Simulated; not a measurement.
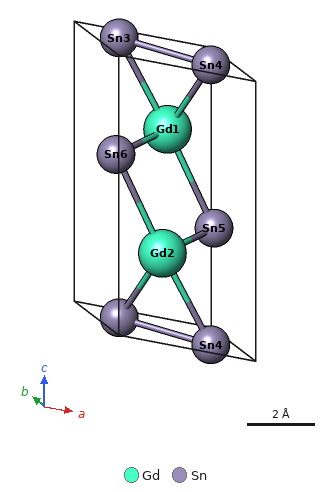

The structure (ball-and-stick view of the cell of the calculation, seen slightly off an axis; atoms are numbered from 1 in the order of the input). An atom can appear more than once, as a periodic image.

## Single-point calculation of GdSn$_{2}$

- system: GdSn$_{2}$ (P2₁/m, 6 atoms in the cell)
- method: DFT PBEsol, scalar-relativistic, plane waves, PAW, spin-polarised

The structure derives from a Materials Project entry. Figures and captions count atoms from 1; the log counts them from 0 in places.

### Input file
```yaml
crystal:
  lattice:
    - [4.46498683, 0.0, 0.0]
    - [0.0, 4.35142003, 0.0]
    - [-2.22117649, 0.0, 8.36873688]
  atoms:
    - { symbol: Gd, position: [0.60012181, 0.75, 0.7005543], spin: 7.0 }
    - { symbol: Gd, position: [0.39987819, 0.25, 0.2994457], spin: 7.0 }
    - { symbol: Sn, position: [0.24678815, 0.75, 0.99423949] }
    - { symbol: Sn, position: [0.75321185, 0.25, 0.00576051] }
    - { symbol: Sn, position: [0.93923748, 0.75, 0.37901999] }
    - { symbol: Sn, position: [0.06076252, 0.25, 0.62098001] }
basis:
  ecutwfc: 420
kpoints:
  mp_grid: { grid: [4, 4, 2] }
hamiltonian:
  xc: pbesol
scf:
  occupations: { method: gaussian, width: 0.1 }
  lower_state_search: "off"
output:
  forces: true
  stress: true
  eigenvalues: true
  populations: true
  hubbard: { sites: [{ species: Gd, l: f }] }
magnetization:
  spin_polarized: true
```

Launched with:
```bash
dft run input.yaml --threads 8 --pin off --max-ram 14336MiB --backend cpu --events-out ev --progress --plain --runs-dir out
```

### The program's output
```
Gd: projections on atomic orbitals take those of the free atom [Kr 4d10] 4f7 5s2 5p6 5d1 6s2, of charge +0.00 (hamiltonian.pseudopotentials.projection_atoms); the dataset's partial waves leave at most 2.5e-4 of an orbital's norm unspanned inside its sphere
Engine: dft, x86_64-unknown-linux-gnu
Pseudopotentials: kind: paw
Pseudopotential: Gd, paw, valence charge 18, recommended cutoff 420 eV (normal), Gd.paw
Pseudopotential: Sn, paw, valence charge 14, recommended cutoff 420 eV (normal), Sn.paw
Functional definition: PBEsol
  exchange = pbesol_x
  correlation = pbesol_c
Crystal: 6 atoms, lattice volume = 162.596 Å³
Basis set: ecut = 420 eV, 3199 PW (Γ), exchange–correlation on 60×60×120 points (8 copies of the dense FFT grid, shifted against one another)
Bands: 64, of which v1, the nominal top of the filled ones, is band 46 counted from 1 (45 counted from 0)
Symmetry: 4 space group operations
Space group: P21/m (ITA 11), of the structure as read, at distance tolerance 5.5e-5 Å
Magnetic group: BNS 11.50 (UNI 57), of the structure as read, at distance tolerance 5.5e-5 Å
k-points: 18 of 32
Non-local potential: Gd, projectors of the file, l = 0: 3, l = 1: 2, l = 2: 2, l = 3: 3
Non-local potential: Sn, projectors of the file, l = 0: 2, l = 1: 2, l = 2: 2, l = 3: 2
PAW form: soft (Blöchl's): semilocal exchange-correlation on the pseudo side does not see the compensation charge
PAW frozen core: Gd, regenerated for the run's functional, and the local potential with it (the file was generated under x = pbe(κ = 0.804, μ = 0.2195149727645171), c = pbe(β = 0.06672455060314922))
PAW frozen core: Sn, regenerated for the run's functional, and the local potential with it (the file was generated under x = pbe(κ = 0.804, μ = 0.2195149727645171), c = pbe(β = 0.06672455060314922))
PAW one-centre angular grid: Gd, 590 points (default); XC on 64 Gauss nodes
PAW one-centre angular grid: Sn, 590 points (default); XC on 64 Gauss nodes
Initial density: superposition of atomic densities (chi_scale 0.1, normalization cell, long waves kept (reshape's long-wave potential 0.08 eV rms))
Starting moments: Σ|m| = 14 μB on 2 of 6 sites
Initial wavefunctions: pseudopotential atomic-orbital guess
Functional: x = pbesol(κ = 0.804, μ = 0.12345679012345678), c = pbesol(β = 0.046)
SCF iter   1: F=—  HF=-42255.868956 eV  |F-HF|=—  |Δ(HF+E_count)|=         —  Δρ=1.53e-1 (↑1.53e-1 ↓9.14e-2)  dr2=3.01e1  dr2_m=2.07e1  M=13.442 μB ∫|m|=13.510 μB  β_m=0.64  ethr=3.10e-3  ⟨swp⟩=6.3  Hψ=8774  notcnv=0  defer=5
Mixer restart at iter 1: flushing history
preconditioner: auto → Kerker (q_TF=auto, 2.481 Å⁻¹)  [metal: Δε(μ)=0.004 eV  Ē_g=14.821 eV  σ=0.100 eV  W_gap=0.02  n_scr=44 (ndim 8)  ℏωp=27.3 eV  f_vac=0.000  D(μ)=35.45/eV (n_scr^D=692)]
spin=Collinear: Kerker preconditioning applied to the charge; magnetization (m = ρ↑ − ρ↓) channel mixes plain (no charge-response kernel on spin).
SCF iter   2: F=—  HF=-42256.047558 eV  |F-HF|=—  |Δ(HF+E_count)|=   1.79e-1  Δρ=1.32e-1 (↑7.60e-2 ↓1.32e-1)  dr2=7.39e0  dr2_m=1.58e1  M=14.566 μB ∫|m|=14.889 μB  β_m=0.40  ethr=3.10e-3  ⟨swp⟩=3.4  Hψ=5116  notcnv=0  defer=168
Mixer restart at iter 2: flushing history
preconditioner: auto → Resta (q_TF=auto, 2.481 Å⁻¹)  ε∞=4.2  [insulator: Δε(μ)=0.097 eV  Ē_g=15.318 eV  σ=0.100 eV  W_gap=0.50  n_scr=44 (ndim 8)  ℏωp=27.3 eV  f_vac=0.000  D(μ)=2.78/eV (n_scr^D=14)  ε∞_Penn≈4.2]
spin=Collinear: Resta preconditioning applied to the charge; magnetization (m = ρ↑ − ρ↓) channel mixes plain (no charge-response kernel on spin).
SCF iter   3: F=—  HF=-42253.765986 eV  |F-HF|=—  |Δ(HF+E_count)|=    2.28e0  Δρ=8.50e-2 (↑4.76e-2 ↓8.50e-2)  dr2=4.25e0  dr2_m=6.34e0  M=14.512 μB ∫|m|=14.792 μB  β_m=0.82  ethr=3.10e-3  ⟨swp⟩=2.4  Hψ=4685  notcnv=0  defer=165
Mixer restart at iter 3: flushing history
SCF iter   4: F=—  HF=-42252.391699 eV  |F-HF|=—  |Δ(HF+E_count)|=    1.37e0  Δρ=1.36e-2 (↑1.04e-2 ↓1.36e-2)  dr2=1.69e0  dr2_m=9.78e-2  M=14.067 μB ∫|m|=14.268 μB  β_m=0.30  ethr=3.10e-3  ⟨swp⟩=2.6  Hψ=4745  notcnv=0  defer=191
SCF iter   5: F=—  HF=-42255.784323 eV  |F-HF|=—  |Δ(HF+E_count)|=    3.39e0  Δρ=2.68e-2 (↑5.21e-3 ↓2.68e-2)  dr2=9.01e-1  dr2_m=3.02e-1  M=14.443 μB ∫|m|=14.630 μB  β_m=1.00  ethr=1.84e-3  ⟨swp⟩=3.0  Hψ=3951  notcnv=0  defer=192
SCF iter   6: F=—  HF=-42256.851889 eV  |F-HF|=—  |Δ(HF+E_count)|=    1.07e0  Δρ=8.29e-3 (↑6.85e-3 ↓8.29e-3)  dr2=3.95e-1  dr2_m=1.35e-3  M=14.355 μB ∫|m|=14.514 μB  β_m=0.30  ethr=9.79e-4  ⟨swp⟩=2.0  Hψ=3081  notcnv=0  defer=191
SCF iter   7: F=—  HF=-42257.933453 eV  |F-HF|=—  |Δ(HF+E_count)|=    1.08e0  Δρ=1.72e-3 (↑1.53e-3 ↓1.72e-3)  dr2=1.35e-2  dr2_m=1.42e-3  M=14.300 μB ∫|m|=14.452 μB  β_m=0.30  ethr=4.30e-4  ⟨swp⟩=2.4  Hψ=4508  notcnv=0  defer=191
Mixer restart at iter 7: flushing history
spin-set hold released at iteration 7 (site moments contracting): the magnetisation degrees of freedom join the quasi-Newton model from the next iteration; the mixer history was flushed
SCF iter   8: F=—  HF=-42258.456325 eV  |F-HF|=—  |Δ(HF+E_count)|=   5.23e-1  Δρ=1.88e-3 (↑1.19e-3 ↓1.88e-3)  dr2=1.38e-2  dr2_m=1.05e-3  M=14.317 μB ∫|m|=14.466 μB  β_m=0.65  ethr=1.47e-5  ⟨swp⟩=2.0  Hψ=4065  notcnv=0  defer=200
SCF iter   9: F=—  HF=-42258.988910 eV  |F-HF|=—  |Δ(HF+E_count)|=   5.33e-1  Δρ=3.67e-3 (↑9.03e-4 ↓3.67e-3)  dr2=4.45e-2  dr2_m=3.08e-3  M=14.273 μB ∫|m|=14.417 μB  β_m=0.49  ethr=1.47e-5  ⟨swp⟩=2.1  Hψ=4122  notcnv=0  defer=200
SCF iter  10: F=—  HF=-42258.978856 eV  |F-HF|=—  |Δ(HF+E_count)|=   1.01e-2  Δρ=6.55e-4 (↑4.28e-4 ↓6.55e-4)  dr2=1.54e-3  dr2_m=1.10e-4  M=14.328 μB ∫|m|=14.471 μB  β_m=0.53  ethr=1.47e-5  ⟨swp⟩=2.0  Hψ=4304  notcnv=0  defer=200
SCF iter  11: F=—  HF=-42258.978553 eV  |F-HF|=—  |Δ(HF+E_count)|=   3.03e-4  Δρ=2.23e-4 (↑1.73e-4 ↓2.23e-4)  dr2=1.48e-4  dr2_m=2.65e-5  M=14.321 μB ∫|m|=14.464 μB  β_m=0.75  ethr=1.68e-6  ⟨swp⟩=1.7  Hψ=2674  notcnv=0  defer=200
SCF iter  12: F=—  HF=-42258.978534 eV  |F-HF|=—  |Δ(HF+E_count)|=   1.95e-5  Δρ=1.02e-4 (↑3.36e-5 ↓1.02e-4)  dr2=3.79e-5  dr2_m=4.48e-6  M=14.318 μB ∫|m|=14.461 μB  β_m=0.87  ethr=1.60e-7  ⟨swp⟩=2.0  Hψ=3726  notcnv=0  defer=200
SCF iter  13: F=—  HF=-42258.978541 eV  |F-HF|=—  |Δ(HF+E_count)|=   7.49e-6  Δρ=9.08e-5 (↑2.93e-5 ↓9.08e-5)  dr2=2.21e-5  dr2_m=1.73e-6  M=14.316 μB ∫|m|=14.459 μB  β_m=0.82  ethr=4.12e-8  ⟨swp⟩=2.0  Hψ=3803  notcnv=0  defer=208
SCF iter  14: F=—  HF=-42258.978536 eV  |F-HF|=—  |Δ(HF+E_count)|=   4.71e-6  Δρ=4.03e-6 (↑3.43e-6 ↓4.03e-6)  dr2=9.12e-8  dr2_m=8.02e-9  M=14.317 μB ∫|m|=14.460 μB  β_m=0.87  ethr=2.40e-8  ⟨swp⟩=2.1  Hψ=3171  notcnv=0  defer=208
SCF iter  15: F=-42258.978536 eV  HF=-42258.978536 eV  |F-HF|=3.79e-9  |Δ(HF+E_count)|=   5.52e-8  Δρ=2.21e-6 (↑1.21e-6 ↓2.21e-6)  dr2=1.57e-8  dr2_m=1.13e-9  M=14.317 μB ∫|m|=14.460 μB  ethr=9.92e-11  ⟨swp⟩=12.8  Hψ=11737  notcnv=0
SCF 1 converged in 15 iterations: F = -42258.978536 eV  dr2 = 1.57e-8
  greatest PAW one-centre occupation: 0.998 electrons in one spin orbital (limit 2), on the Gd atom at site 1 (counted from 0), in its partial waves of l = 0
```

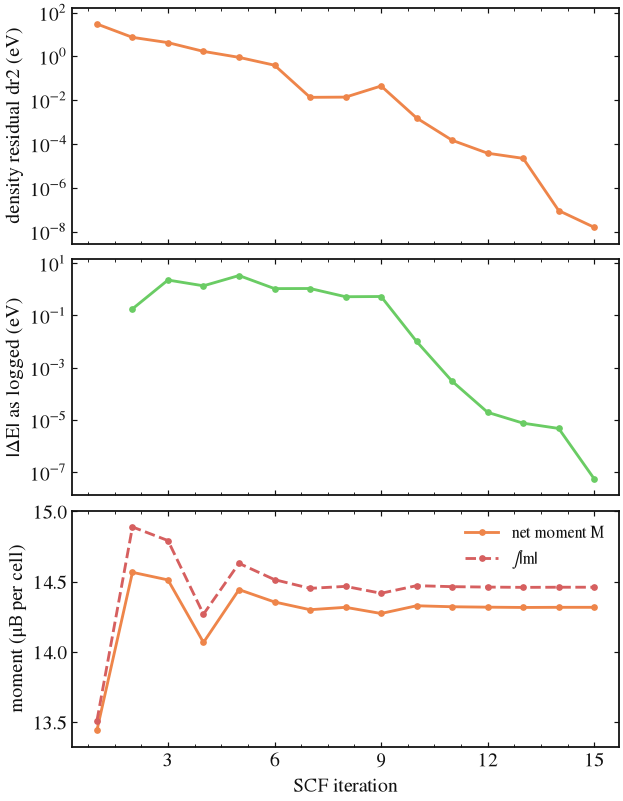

Convergence of the self-consistent field: density residual dr2, size of the energy change and magnetic moment against the SCF iteration. The residual comes down, with one marked jump up, by a factor of about 3, at step 9. The net moment goes from 13.4 to 14.3 μB per cell.

```
SCF converged after 15 iterations
Magnetization: 14.3171 μB (53.1586 up, 38.8414 down)
Absolute magnetization: 14.4600 μB (∫|ρ↑−ρ↓|, with the PAW one-centre terms)
Spin contamination: 0.0764 ħ² per cell (⟨S²⟩ above its minimum at these occupations)
Per-site moments (μB) at R_I (Å): [(7.023889284315307, 1.314620363475665), (7.0238892843153105, 1.314620363475665), (0.006084583463273549, 1.2856006401941515), (0.006084583463273517, 1.2856006401941515), (-0.015227994155315599, 1.2260315941060602), (-0.015227994155315663, 1.2260315941060602)]
Free energy (F): -42258.978536 eV
Harris-Foulkes:  -42258.978536 eV  (|F-HF|=3.79e-9)
Internal energy: -42258.957109 eV  (E = F + TS)
E sigma→0 (E₀):  -42258.967822 eV
Entropy (-TS):   -0.021428 eV (-3.571 meV/atom)
Fermi energy:    11.813474 eV
--- Per-component energies (eV) ---
  E_band       = -312.224729
  E_kinetic    = 1556.554234
  E_local      = -7334.901687  (includes V_loc(G=0)·N_el)
  E_nonlocal   = 463.437929
  E_hartree    = 3765.808641
  E_xc         = -1980.956681
  E_vxc        = -893.781988  (∫ρ·V_xc dr)
  E_paw        = -28957.341848  (= ΣΔE_a)
  E_vpaw       = -1635.159046  (= ΣTr[D̂ρ^β])
  E_aug_tail   = -0.000002  (compensation charges beyond the density's cutoff)
  E_ewald      = -9774.019395
  E_core_change = 2.461701  (= ΣΔE_core)
  E_smearing   = -0.021428  (= −TS)
  E_closure    = 0.000000  (closes the sum)
  Σ components = -42258.978536   (vs F -42258.978536, Δ=0.00e0)
--- Forces (eV/Å), atoms counted from 1 ---
  atom   1  Gd     0.03163965     0.00000000     0.04145928
  atom   2  Gd    -0.03163965    -0.00000000    -0.04145928
  atom   3  Sn    -0.00786564    -0.00000000    -0.02985915
  atom   4  Sn     0.00786564     0.00000000     0.02985915
  atom   5  Sn     0.03689119    -0.00000000    -0.10383475
  atom   6  Sn    -0.03689119     0.00000000     0.10383475
  max |Σ_I F_I| component: 1.39e-17 eV/Å
--- Stress (GPa, compression-positive) ---
       -3.119018       0.000000      -0.118074
        0.000000      -1.943710      -0.000000
       -0.118074      -0.000000      -2.665539
  P = ⅓ Tr σ = -2.5761 GPa (-25.761 kbar)
--- Band table (eV; the first three rows and the last of 36) ---
  k-point 0 ↑: bands = ["-33.0718", "-33.0665", "-10.5709", "-10.5190", "-10.5072", "-10.4822", "-10.4790", "-10.4580", "-9.3393", "-9.2080", "-9.1087", "-9.1052", "-9.0825", "-9.0752", "-9.0113", "-9.0104", "-8.9935", "-8.9902", "-8.9397", "-8.9372", "-8.9271", "-8.9192", "-8.8952", "-8.8550", "-8.8521", "-8.8371", "-8.7973", "-8.7642", "1.9831", "3.4212", "5.4199", "7.3586", "7.3900", "7.3939", "7.3945", "7.3981", "7.3998", "7.4013", "7.4054", "7.4091", "7.4151", "7.4163", "7.4233", "7.4263", "7.4354", "8.4590", "10.0081", "10.2189", "10.3085", "10.7659", "10.9110", "10.9545", "11.1098", "12.5097", "14.0031", "14.2931", "14.3458", "14.4281", "14.4289", "14.4457", "14.5899", "14.7980", "15.5746", "15.5980"]
  k-point 1 ↑: bands = ["-33.0717", "-33.0665", "-10.5722", "-10.5135", "-10.5129", "-10.4874", "-10.4773", "-10.4526", "-9.3393", "-9.2078", "-9.1116", "-9.1051", "-9.0811", "-9.0706", "-9.0134", "-9.0094", "-8.9930", "-8.9927", "-8.9459", "-8.9372", "-8.9204", "-8.9197", "-8.8952", "-8.8550", "-8.8514", "-8.8383", "-8.7982", "-8.7635", "2.3626", "2.6981", "6.2421", "7.3411", "7.3888", "7.3910", "7.3955", "7.4047", "7.4060", "7.4065", "7.4090", "7.4097", "7.4137", "7.4166", "7.4236", "7.4238", "7.4268", "8.4780", "8.7802", "10.0032", "10.3629", "10.9272", "10.9762", "10.9945", "11.6403", "12.6720", "13.7237", "13.8946", "13.9809", "14.1432", "14.3754", "14.5052", "14.8866", "15.5253", "16.1146", "16.5476"]
  k-point 2 ↑: bands = ["-33.0702", "-33.0664", "-10.5701", "-10.5330", "-10.5290", "-10.5256", "-10.4847", "-10.4782", "-9.2789", "-9.1759", "-9.0816", "-9.0799", "-9.0710", "-9.0630", "-9.0350", "-9.0096", "-9.0043", "-8.9831", "-8.9634", "-8.9565", "-8.9408", "-8.9219", "-8.9005", "-8.8703", "-8.8467", "-8.8256", "-8.7930", "-8.7753", "2.5289", "3.8685", "5.7035", "6.5241", "7.3754", "7.3929", "7.3948", "7.4006", "7.4032", "7.4084", "7.4122", "7.4170", "7.4215", "7.4220", "7.4231", "7.4232", "7.4316", "7.4593", "8.2684", "10.3653", "10.4202", "10.7241", "11.1527", "11.2806", "11.8010", "12.3336", "13.1209", "13.6068", "13.6166", "13.8372", "14.3735", "14.9467", "15.2388", "15.7612", "15.9321", "16.0274"]
  k-point 17 ↓: bands = ["-29.9952", "-29.9952", "-9.2100", "-9.2100", "-9.1361", "-9.1361", "-9.1000", "-9.1000", "-9.0263", "-9.0263", "-8.9852", "-8.9852", "-8.9762", "-8.9762", "-8.9482", "-8.9482", "-8.9344", "-8.9344", "-8.8621", "-8.8621", "-8.7973", "-8.7973", "-8.2922", "-8.2922", "-8.2825", "-8.2825", "-8.1507", "-8.1507", "4.8206", "4.8206", "5.4297", "5.4297", "8.0480", "8.0480", "9.9799", "9.9799", "10.4668", "10.4668", "11.0445", "11.0445", "12.4712", "12.4712", "12.5282", "12.5282", "12.5545", "12.5545", "12.5708", "12.5708", "12.5830", "12.5830", "12.5982", "12.5982", "12.6177", "12.6177", "15.0691", "15.0691", "15.4977", "15.4977", "15.8082", "15.8082", "16.3859", "16.3859", "17.1969", "17.1969"]
--- Löwdin populations: 6 sites ---
  site symbol       q [e]    m [muB]
     0     Gd     17.8176     7.1898
     1     Gd     17.8176     7.1898
     2     Sn     14.0161     0.0050
     3     Sn     14.0161     0.0050
     4     Sn     14.0858    -0.0375
     5     Sn     14.0858    -0.0375
  spilling = 0.001751 (of n_electrons = 92.000000)
--- Occupation matrices: 2 shells (Löwdin-built; ε = 2.00e-2, provisional) ---
  Gd0 f_4F: site group Cs (m)
  Gd0 f_4F up     Tr n = 6.9946  λ = 0.999 0.999 0.999 0.999 0.999 1.000 1.000  [7× z3 0.14 A'(0.57)]
  Gd0 f_4F dn     Tr n = 0.1231  λ = 0.010 0.011 0.012 0.018 0.022 0.022 0.027  [7× z3 0.14 A'(0.57)]
  Gd1 f_4F: site group Cs (m)
  Gd1 f_4F up     Tr n = 6.9946  λ = 0.999 0.999 0.999 0.999 0.999 1.000 1.000  [7× z3 0.14 A'(0.57)]
  Gd1 f_4F dn     Tr n = 0.1231  λ = 0.010 0.011 0.012 0.018 0.022 0.022 0.027  [7× z3 0.14 A'(0.57)]
  Tr n, λ and their labels are of the run-group-symmetrised matrices; stabiliser: 4 of 8 elements of G0×{1,Θ} (closed), max defect 2.8e-15 at τ = 4.2e-3
```

### File populations.tsv
```
# site	symbol	l	j	q_up	q_dn
# orbitals = lowdin
# n_electrons = 92.000000
# spilling = 0.001751
# projection_atom_Gd: [Kr 4d10] 4f7 5s2 5p6 5d1 6s2
0	Gd	0_5S	-	0.982623	0.985508
0	Gd	0_6S	-	0.222186	0.205238
0	Gd	1_5P	-	2.990879	2.985056
0	Gd	2_5D	-	1.313447	1.015005
0	Gd	3_4F	-	6.994555	0.123115
1	Gd	0_5S	-	0.982623	0.985508
1	Gd	0_6S	-	0.222186	0.205238
1	Gd	1_5P	-	2.990879	2.985056
1	Gd	2_5D	-	1.313447	1.015005
1	Gd	3_4F	-	6.994555	0.123115
2	Sn	0_5S	-	0.739186	0.747759
2	Sn	1_5P	-	1.275720	1.262601
2	Sn	2_4D	-	4.995618	4.995182
3	Sn	0_5S	-	0.739186	0.747759
3	Sn	1_5P	-	1.275720	1.262601
3	Sn	2_4D	-	4.995618	4.995182
4	Sn	0_5S	-	0.714353	0.722985
4	Sn	1_5P	-	1.315890	1.345335
4	Sn	2_4D	-	4.993871	4.993337
5	Sn	0_5S	-	0.714353	0.722985
5	Sn	1_5P	-	1.315890	1.345335
5	Sn	2_4D	-	4.993871	4.993337
```

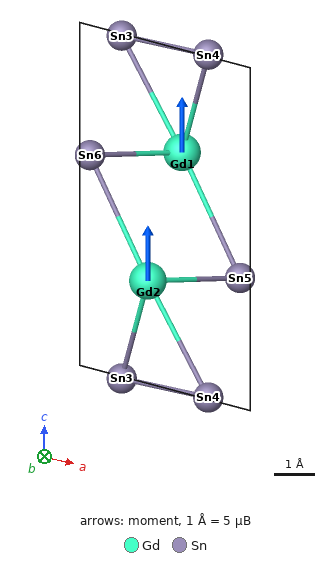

Magnetic moments of the sites as blue arrows (ball-and-stick view of the cell of the calculation, along the b axis; atoms are numbered from 1 in the order of the input); small moments hardly show. The run is collinear, so the axis drawn is arbitrary. Site moments: Gd1, Gd2 (7.02 μB). They are counted near the atoms and needn't add up to the moment of the cell.

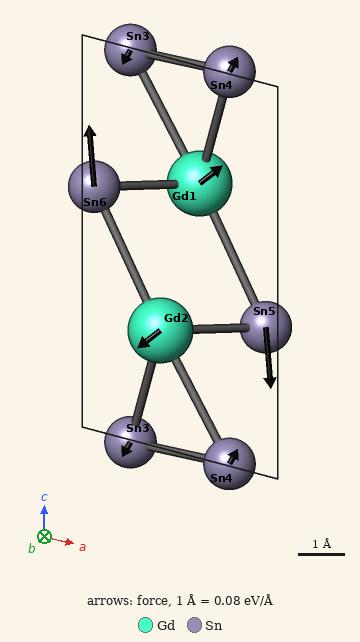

Forces on the atoms as black arrows (ball-and-stick view of the cell of the calculation, along the b axis; atoms are numbered from 1 in the order of the input). The largest act on Sn5, Sn6 (0.11 eV/Å); Gd1, Gd2 (0.05 eV/Å). The geometry is not a stationary point of this energy.

### Summary

| quantity | value |
| --- | --- |
| outcome | converged |
| space group (tolerance 0.01 Å) | P2₁/m (11) |
| electrons treated | 92 |
| free energy | −42258.9785 eV |
| Fermi energy | 11.813 eV |
| gap on the k-point mesh | none (metallic) |
| net moment of the cell | 14.32 μB |
| integrated absolute moment | 14.46 μB |
| pressure | −2.58 GPa |
| largest force (length of the vector) | 0.110 eV/Å |
| hardware | 8 threads of Intel Xeon (Granite Rapids), 32 GiB of memory available, shared host |
| wall time | 3.5 s (CPU time 22 s) |
| peak memory | 0.96 GiB |

The electronic state found may not be the lowest one.
